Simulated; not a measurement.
# BiOBr (P4/nmm): given cell or relaxed cell?

Aim: gaps of BiOBr (P4/nmm) at the database cell and after a full relaxation.

Main program and level: unnamed code; LDA, HSE06 and G0W0, plane waves, PAW.

The database entry behind the starting cell differs from later determinations by our own check (0.1 to 0.3 % short, probably kX units), so it need not match the best structure at ambient conditions.

## (1) The starting structure

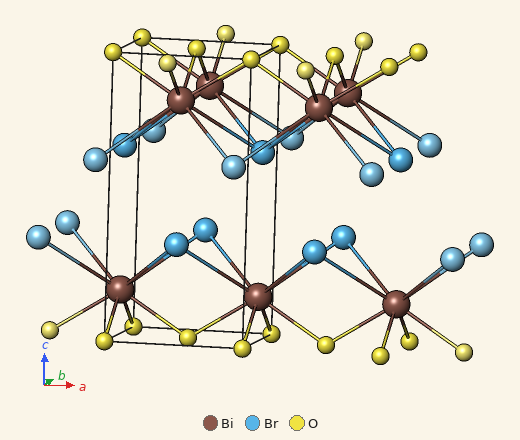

The cell as given, slightly off an axis (bismuth brown, bromine blue, oxygen yellow). 2×1×1 cells are drawn. Some periodic images of atoms are drawn too.

The cell and positions come from the Crystallography Open Database and are kept as given unless a step says otherwise. Spin-orbit coupling is left out unless a step names it. The default PAW set here is soft_2. Its files were made with PBE.

## (2) LDA bands at the given cell

The cheap functional maps the bands first; the places of the edges decide which points the dearer methods must see.

This step: DFT, LDA, plane waves, PAW.

input.yaml reads:

```yaml
crystal:
  lattice:
    - [3.916, 0.0, 0.0]
    - [0.0, 3.916, 0.0]
    - [0.0, 0.0, 8.077]
  atoms:
    - { symbol: Bi, position: [0.0, 0.5, 0.154] }
    - { symbol: Bi, position: [0.5, 0.0, 0.846] }
    - { symbol: Br, position: [0.0, 0.5, 0.653] }
    - { symbol: Br, position: [0.5, 0.0, 0.347] }
    - { symbol: O, position: [0.0, 0.0, 0.0] }
    - { symbol: O, position: [0.5, 0.5, 0.0] }
kpoints:
  mp_grid: { grid: [6, 6, 4] }
  band_path:
    path:
      - [[0.0, 0.0, 0.0], [0.0, 0.5, 0.0], [0.5, 0.5, 0.0], [0.0, 0.0, 0.0], [0.0, 0.0, 0.5], [0.0, 0.5, 0.5], [0.5, 0.5, 0.5], [0.0, 0.0, 0.5]]
      - [[0.0, 0.5, 0.0], [0.0, 0.5, 0.5]]
      - [[0.5, 0.5, 0.0], [0.5, 0.5, 0.5]]
    npoints: 10
hamiltonian:
  xc: lda
scf:
  occupations: { method: fermi_dirac, width: 0.02 }
  n_extra_bands: 6
output:
  eigenvalues: true
  write_density: true
  write_potential: true
  elf: true
  volumetric_format: npy
```

Command:

```
> dft run input.yaml --threads 4 --pin off --max-ram 18432MiB --backend cpu --events-out ev --progress --plain --runs-dir out
```

Numbers of over 12 decimals in the logs are rounded to 6 here.

Log:

```text
scf.n_extra_bands = 6 over 28 filled bands (N_el = 56.0): the run solves 34 bands
Engine: dft, aarch64-unknown-linux-gnu
Pseudopotentials: kind: paw
Pseudopotential: Bi, paw, valence charge 15, recommended cutoff 420 eV (normal), Bi.paw
Pseudopotential: Br, paw, valence charge 7, recommended cutoff 420 eV (normal), Br.paw
Pseudopotential: O, paw, valence charge 6, recommended cutoff 420 eV (normal), O.paw
Functional definition: SPW92
  exchange = slater_x
  correlation = pw_c
Crystal: 6 atoms, lattice volume = 123.861 Å³
Basis set: ecut = 420 eV, 2419 PW (Γ)
Bands: 34, of which v1, the nominal top of the filled ones, is band 28 counted from 1 (27 counted from 0)
Symmetry: 16 space group operations
Space group: P4/nmm (ITA 129), of the structure as read, at distance tolerance 5.0e-5 Å
k-points: 30 of 144
Non-local potential: Bi, projectors of the file, l = 0: 2, l = 1: 2, l = 2: 2, l = 3: 2
Non-local potential: Br, projectors of the file, l = 0: 2, l = 1: 2, l = 2: 2
Non-local potential: O, projectors of the file, l = 0: 2, l = 1: 2, l = 2: 1
PAW form: soft (Blöchl's): semilocal exchange-correlation on the pseudo side does not see the compensation charge
PAW frozen core: Bi, regenerated for the run's functional, and the local potential with it (the file was generated under x = pbe(κ = 0.804, μ = 0.219515), c = pbe(β = 0.066725))
PAW frozen core: Br, regenerated for the run's functional, and the local potential with it (the file was generated under x = pbe(κ = 0.804, μ = 0.219515), c = pbe(β = 0.066725))
PAW frozen core: O, regenerated for the run's functional, and the local potential with it (the file was generated under x = pbe(κ = 0.804, μ = 0.219515), c = pbe(β = 0.066725))
PAW one-centre angular grid: Bi, 590 points (default); XC on 64 Gauss nodes
PAW one-centre angular grid: Br, 110 points (default); XC on 64 Gauss nodes
PAW one-centre angular grid: O, 110 points (default); XC on 64 Gauss nodes
Initial density: superposition of atomic densities (neutral atoms: chi_scale 0, normalization atom), corrected by the library's trained network
Initial wavefunctions: pseudopotential atomic-orbital guess
Functional: x = slater, c = lda
SCF iter   1: F=—  HF=-30671.934024 eV  |F-HF|=—  |Δ(HF+E_count)|=         —  Δρ=1.13e-2  dr2=1.46e-1  ethr=1.77e-3  ⟨swp⟩=7.3  Hψ=4798  notcnv=0
preconditioner: auto → Resta (q_TF=auto, 2.390 Å⁻¹)  ε∞=3.4  [insulator: Δε(μ)=2.014 eV  Ē_g=16.276 eV  σ=0.020 eV  W_gap=1.00  n_scr=30 (ndim 8)  ℏωp=25.0 eV  f_vac=0.002  D(μ)=0.00/eV (n_scr^D=0)  ε∞_Penn≈3.4]
SCF iter   2: F=—  HF=-30671.905232 eV  |F-HF|=—  |Δ(HF+E_count)|=   2.88e-2  Δρ=4.30e-3  dr2=2.39e-2  ethr=2.61e-4  ⟨swp⟩=2.1  Hψ=1704  notcnv=0  defer=56
SCF iter   3: F=—  HF=-30671.899459 eV  |F-HF|=—  |Δ(HF+E_count)|=   5.77e-3  Δρ=8.92e-4  dr2=1.14e-3  ethr=4.27e-5  ⟨swp⟩=2.1  Hψ=1469  notcnv=0  defer=56
SCF iter   4: F=—  HF=-30671.899144 eV  |F-HF|=—  |Δ(HF+E_count)|=   3.15e-4  Δρ=9.63e-5  dr2=1.24e-5  ethr=2.04e-6  ⟨swp⟩=3.2  Hψ=1499  notcnv=0  defer=56
SCF iter   5: F=—  HF=-30671.899149 eV  |F-HF|=—  |Δ(HF+E_count)|=   4.68e-6  Δρ=2.52e-5  dr2=1.02e-6  ethr=2.22e-8  ⟨swp⟩=2.8  Hψ=1972  notcnv=0  defer=56
SCF iter   6: F=-30671.899149 eV  HF=-30671.899149 eV  |F-HF|=3.66e-8  |Δ(HF+E_count)|=   1.08e-7  Δρ=5.47e-6  dr2=6.10e-8  ethr=1.79e-10  ⟨swp⟩=8.7  Hψ=3868  notcnv=0
SCF 1 converged in 6 iterations: F = -30671.899149 eV  dr2 = 6.10e-8
[...]
NSCF: frozen V_eff on 93 k-points
SCF converged after 6 iterations
Free energy (F): -30671.899149 eV
Harris-Foulkes:  -30671.899149 eV  (|F-HF|=3.66e-8)
Internal energy: -30671.899149 eV  (E = F + TS)
E sigma→0 (E₀):  -30671.899149 eV
Fermi energy:    8.306086 eV
--- Per-component energies (eV) ---
  E_band       = -239.443231
  E_kinetic    = 1219.261571
  E_local      = -5452.991164  (includes V_loc(G=0)·N_el)
  E_nonlocal   = 1379.487990
  E_hartree    = 1989.993536
  E_xc         = -970.776990
  E_vxc        = -688.183928  (∫ρ·V_xc dr)
  E_paw        = -25321.045142  (= ΣΔE_a)
  E_vpaw       = -676.997411  (= ΣTr[D̂ρ^β])
  E_aug_tail   = 0.003955  (compensation charges beyond the density's cutoff)
  E_ewald      = -3516.430001
  E_core_change = 0.597096  (= ΣΔE_core)
  E_smearing   = -0.000000  (= −TS)
  E_closure    = -0.000000  (closes the sum)
  Σ components = -30671.899149   (vs F -30671.899149, Δ=0.00e0)
--- Band table (eV; the first three rows and the last of 30) ---
  k-point 0: bands = [... 24 lower, 6.2316, 6.5007, 6.5007, 6.5690, 9.5245, 10.4353, 12.1103, 12.1103, ... 2 higher]
  k-point 1: bands = [... 24 lower, 6.2004, 6.6892, 6.6892, 6.8462, 9.3956, 10.0655, 12.0210, 12.0210, ... 2 higher]
  k-point 2: bands = [... 24 lower, 6.3014, 6.8157, 6.8157, 7.1212, 9.3356, 9.6180, 11.9350, 11.9350, ... 2 higher]
  k-point 29: bands = [... 24 lower, 6.1462, 6.1462, 6.2266, 6.2266, 11.2201, 11.2201, 12.4926, 12.4926, ... 2 higher]
```

Wall time 4.3 s (4 threads of Arm Neoverse V1, shared host); peak memory 0.5 GiB; 16 s of CPU time.

This step gave:

- filled bands: 28
- gap: 2.039 eV
- valence top at: k = (0.000, 0.400, 0.500)
- conduction bottom at: k = (0.000, 0.000, 0.400)
- least direct gap: 2.214 eV

The gap is indirect, with the least direct gap 0.18 eV higher.

## (3) The relaxed cell

Cell and ions were relaxed with LDA; that run is not shown. It left this cell:

Symmetry: P4/nmm, No. 129, tetragonal system. The conventional cell has a = 3.883 Å, b = 3.883 Å, c = 7.889 Å, α = 90.00°, β = 90.00°, γ = 90.00°. Nearest to Bi lie 4 O at 2.31 Å and 4 Br at 3.13 Å. Nearest to Br lie 4 Bi at 3.13 Å. O has 4 Bi at 2.31 Å nearest. Farther neighbours and most contacts between anions are not listed.

## (4) LDA at the relaxed cell

The cell differs from the one that the last finished run ended in (a 3.916 → 3.883 Å, b 3.916 → 3.883 Å, c 8.077 → 7.889 Å).

input.yaml, the sections that differ from step 2:

```yaml
crystal:
  lattice:
    - [3.8827292921, 0.0, 0.0]
    - [0.0, 3.8827292921, 0.0]
    - [0.0, 0.0, 7.8889171057]
  atoms:
    - { symbol: Bi, position: [0.0, 0.5, 0.1575351633] }
    - { symbol: Bi, position: [0.5, 0.0, 0.8424648367] }
    - { symbol: Br, position: [0.0, 0.5, 0.6517908139] }
    - { symbol: Br, position: [0.5, 0.0, 0.3482091861] }
    - { symbol: O, position: [0.0, 0.0, 0.0] }
    - { symbol: O, position: [0.5, 0.5, 0.0] }
output:
  eigenvalues: true
# kpoints, hamiltonian, scf: as in step 2
```

Log:

```text
[...]
Crystal: 6 atoms, lattice volume = 118.930 Å³
Basis set: ecut = 420 eV, 2347 PW (Γ)
Bands: 34, of which v1, the nominal top of the filled ones, is band 28 counted from 1 (27 counted from 0)
Symmetry: 16 space group operations
[...]
k-points: 30 of 144
[...]
--- Band table (eV; the first three rows and the last of 30) ---
  k-point 0: bands = [... 24 lower, 6.6848, 6.9926, 6.9926, 7.1416, 10.2959, 11.1874, 12.8845, 12.8845, ... 2 higher]
  k-point 1: bands = [... 24 lower, 6.8126, 7.1998, 7.1998, 7.4371, 10.1110, 10.7954, 12.7826, 12.7826, ... 2 higher]
  k-point 2: bands = [... 24 lower, 6.9485, 7.3428, 7.3428, 7.7367, 9.9798, 10.3344, 12.6845, 12.6845, ... 2 higher]
  k-point 29: bands = [... 24 lower, 6.6050, 6.6050, 6.8539, 6.8539, 12.0736, 12.0736, 13.2620, 13.2620, ... 2 higher]
[key lines of the parts left out:]
SCF converged after 6 iterations
Free energy (F): -30671.934197 eV
Fermi energy:    8.952173 eV
```

The job ended after 4 s (4 threads; peak memory 0.46 GiB).

Numbers from this step:

```
gap                  : 2.028 eV
valence top at       : k = (0.000, 0.400, 0.500)
conduction bottom at : Z
least direct gap     : 2.243 eV
```

The gap is indirect, with the least direct gap 0.22 eV higher.

## (5) HSE06 at the relaxed cell

HSE06 mixes in a quarter of exact exchange at short range. Exchange couples all pairs of k points, which makes a full band path dear, so levels are read on the mesh and at chosen points.

This step: DFT, HSE06, plane waves, PAW.

input.yaml, the sections that differ from step 4:

```yaml
kpoints:
  mp_grid: { grid: [4, 4, 2] }
  band_path:
    path:
      - [0.0, 0.0, 0.0]
      - [0.0, 0.5, 0.0]
      - [0.5, 0.5, 0.0]
      - [0.0, 0.0, 0.5]
      - [0.0, 0.5, 0.5]
      - [0.5, 0.5, 0.5]
      - [0.0, 0.4, 0.5]
      - [0.0, 0.0, 0.4]
    npoints: 1
hamiltonian:
  xc: hse06
scf:
  occupations: { method: fixed }
  n_extra_bands: 6
# crystal, output: as in step 4
```

Log:

```text
[...]
davidson cushion auto → on  (no smearing: the cushion is to keep the highest requested band from converging to the state above it; pin scf.eigensolver.cushion to override)
Crystal: 6 atoms, lattice volume = 118.930 Å³
Basis set: ecut = 420 eV, 2347 PW (Γ)
Bands: 34, of which v1, the nominal top of the filled ones, is band 28 counted from 1 (27 counted from 0)
Symmetry: 16 space group operations
[...]
k-points: 12 of 32
[...]
Fermi energy:    7.489868 eV
[...]
--- Band table (eV; the first three rows and the last of 12) ---
  k-point 0: bands = [... 24 lower, 6.1665, 6.5058, 6.5058, 6.8063, 11.0357, 11.9393, 13.7450, 13.7450, ... 2 higher]
  k-point 1: bands = [... 24 lower, 6.4198, 6.8549, 6.8549, 7.3506, 10.6606, 11.1738, 13.5428, 13.5428, ... 2 higher]
  k-point 2: bands = [... 24 lower, 6.6690, 7.0005, 7.0243, 7.3869, 12.6130, 12.9468, 13.0202, 13.3966, ... 2 higher]
  k-point 11: bands = [... 24 lower, 6.0721, 6.0721, 6.1323, 6.1323, 12.8151, 12.8151, 14.2185, 14.2185, ... 2 higher]
[key lines of the parts left out:]
Free energy (F): -31506.375323 eV
```

Elapsed: 42 s, on 4 threads; peak memory 1.7 GiB.

This step gave:

* gap: 3.008 eV
* valence top at: k = (0.000, 0.400, 0.500)
* conduction bottom at: Z
* least direct gap: 3.310 eV

The gap stands +0.98 eV against LDA.

## (6) G0W0 at the relaxed cell

G0W0 replaces the xc potential by the self-energy, built once from these orbitals. Only a window of levels is corrected, while the sums run over the empty bands that the input names.

This step: G0W0 on LDA, plane waves, PAW.

input.yaml reads:

```yaml
crystal:
  lattice:
    - [3.8827292921, 0.0, 0.0]
    - [0.0, 3.8827292921, 0.0]
    - [0.0, 0.0, 7.8889171057]
  atoms:
    - { symbol: Bi, position: [0.0, 0.5, 0.1575351633] }
    - { symbol: Bi, position: [0.5, 0.0, 0.8424648367] }
    - { symbol: Br, position: [0.0, 0.5, 0.6517908139] }
    - { symbol: Br, position: [0.5, 0.0, 0.3482091861] }
    - { symbol: O, position: [0.0, 0.0, 0.0] }
    - { symbol: O, position: [0.5, 0.5, 0.0] }
kpoints:
  mp_grid: { grid: [4, 4, 2] }
hamiltonian:
  xc: lda
scf:
  occupations: { method: fixed }
gw:
  n_empty_bands: 496
  ecut_chi: 150
  qp_bands: [v2, c2]
  qp_kpoints: band_edges
  screening: { model: contour_deformation }
```

Log:

```text
[...]
Crystal: 6 atoms, lattice volume = 118.930 Å³
Basis set: ecut = 420 eV, 2347 PW (Γ)
Bands: 34, of which v1, the nominal top of the filled ones, is band 28 counted from 1 (27 counted from 0)
Symmetry: 16 space group operations
[...]
k-points: 12 of 32
[...]
1    30     10.3319    -9.6304    -3.9456   -14.2206  0.8119    10.9807    10.9765  root
[...]
10    27      7.0563   -20.1034     2.7199   -16.6586  0.7501     6.3211     6.3315  root
    10    28      7.0563   -20.1034     2.7199   -16.6586  0.7501     6.3211     6.3315  root
    10    29     11.2651   -10.4088    -3.7997   -14.7772  0.8033    11.8372    11.8339  root
    10    30     11.2651   -10.4088    -3.7997   -14.7772  0.8033    11.8372    11.8339  root
[key lines of the parts left out:]
SCF converged after 7 iterations
Free energy (F): -30671.924209 eV
Fermi energy:    7.826465 eV
```

It took 4.4 min on 4 threads; peak memory 2 GiB.

Numbers from this step:

```
bands summed                                 : 524
RPA ε∞ on this mesh (eigenvalues)            : 5.773, 7.600, 7.600
plane waves in the screening matrix          : 483
G0W0 gap on the mesh                         : 3.173 eV
k of the valence top                         : 0, -0.5, -0.5
k of the conduction bottom                   : 0, 0, -0.5
starting gap on the mesh                     : 2.151 eV
least direct G0W0 gap on the computed points : 3.457 eV
```

The gap on the mesh goes from 2.15 eV to 3.17 eV, a correction of +1.02 eV. Between the two edge states, bare exchange in place of the xc potential would open the gap by 6.95 eV, and correlation takes back 5.93 eV. The start differs from the 2.03 eV found before because this mesh misses an edge.

## (7) G0W0 at the given cell

input.yaml reads:

```yaml
crystal:
  lattice:
    - [3.916, 0.0, 0.0]
    - [0.0, 3.916, 0.0]
    - [0.0, 0.0, 8.077]
  atoms:
    - { symbol: Bi, position: [0.0, 0.5, 0.154] }
    - { symbol: Bi, position: [0.5, 0.0, 0.846] }
    - { symbol: Br, position: [0.0, 0.5, 0.653] }
    - { symbol: Br, position: [0.5, 0.0, 0.347] }
    - { symbol: O, position: [0.0, 0.0, 0.0] }
    - { symbol: O, position: [0.5, 0.5, 0.0] }
kpoints:
  mp_grid: { grid: [4, 4, 2] }
hamiltonian:
  xc: lda
scf:
  occupations: { method: fixed }
gw:
  n_empty_bands: 516
  ecut_chi: 150
  qp_bands: [v2, c2]
  qp_kpoints: band_edges
  screening: { model: contour_deformation }
```

Log:

```text
[...]
Crystal: 6 atoms, lattice volume = 123.861 Å³
Basis set: ecut = 420 eV, 2419 PW (Γ)
Bands: 34, of which v1, the nominal top of the filled ones, is band 28 counted from 1 (27 counted from 0)
Symmetry: 16 space group operations
[...]
k-points: 12 of 32
[...]
1    30      9.6153    -9.4705    -3.9006   -13.9999  0.8091    10.2484    10.2442  root
[...]
10    27      6.4978   -19.8763     2.7282   -16.4133  0.7436     5.7512     5.7630  root
    10    28      6.4978   -19.8763     2.7282   -16.4133  0.7436     5.7512     5.7630  root
    10    29     10.5245   -10.4290    -3.7544   -14.7464  0.7998    11.0909    11.0875  root
    10    30     10.5245   -10.4290    -3.7544   -14.7464  0.7998    11.0909    11.0875  root
[key lines of the parts left out:]
SCF converged after 7 iterations
Free energy (F): -30671.888215 eV
Fermi energy:    7.174507 eV
```

Run time: 4.7 min. Hardware: 4 threads; peak memory 2.2 GiB.

Numbers from this step:

- bands summed: 544
- RPA ε∞ on this mesh (eigenvalues): 5.577, 7.545, 7.545
- plane waves in the screening matrix: 509
- G0W0 gap on the mesh: 3.197 eV
- k of the valence top: 0, -0.5, -0.5
- k of the conduction bottom: 0, 0, -0.5
- starting gap on the mesh: 2.159 eV
- least direct G0W0 gap on the computed points: 3.428 eV

The gap on the mesh goes from 2.16 eV to 3.20 eV, a correction of +1.04 eV. Between the two edge states, bare exchange in place of the xc potential would open the gap by 7.02 eV, and correlation takes back 5.98 eV. The start differs from the 2.04 eV found before because this mesh misses an edge.

## (8) Together

G0W0 rows are gaps on the mesh, lowered by the amount that the mesh misses the start's edges, a rough step that assumes the same correction there.

| level | given cell (eV) | relaxed cell (eV) | change (eV) |
| --- | --- | --- | --- |
| LDA | 2.04 | 2.03 | −0.01 |
| HSE06 | - | 3.01 | - |
| G0W0@LDA | 3.08 | 3.05 | −0.03 |

## (9) What came out

```
volume change          : −4.0 %
LDA, given cell        : 2.04 eV
LDA, relaxed cell      : 2.03 eV
HSE06, relaxed cell    : 3.01 eV
G0W0@LDA, relaxed cell : 3.05 eV
G0W0@LDA, given cell   : 3.08 eV
known limits           : not at the basis limit; no spin-orbit coupling; coarse k mesh
```

What this shows: Relaxation changes the volume by −4.0 % and the gap by −0.01 eV (LDA) and −0.03 eV (G0W0@LDA). Bands and cutoff are finite, so the gap is not at the basis limit. The miss can reach some tenths of an eV and take either sign; the mesh is an error of its own. The 4×4×2 mesh is coarse for this cell (its supercell is 16 Å along the shortest edge). The RPA ε∞ on it, from the LDA start, is 5.58 and 7.55; such meshes misread the long-range screening, most where the gap is narrow. Where an edge is built on 6p states of lead, bismuth or thallium, scalar-relativistic gaps usually stand too wide, by a few tenths to over one eV. The many-body steps are scalar-relativistic: spin-orbit coupling is not in them.

[Paths, hosts, dates, memory and timing lines, banners, echoed tables and standing remarks are left out of the program output.]

[Logs are printed without paths, hosts, clocks, repeated set-up lines and the standing remarks that a program may print on its own settings, such as how far it seeks lower states.]

[Runs of the session that timed out or met a known fault of the program may be left out.]

[Cells called generated may have been cut or substituted from an entry of the Crystallography Open Database or the Materials Project.]

[Hosts, paths, dates, database ids (printed as entryN), source tags and the programs' standing remarks are cut or masked in the printed files.]
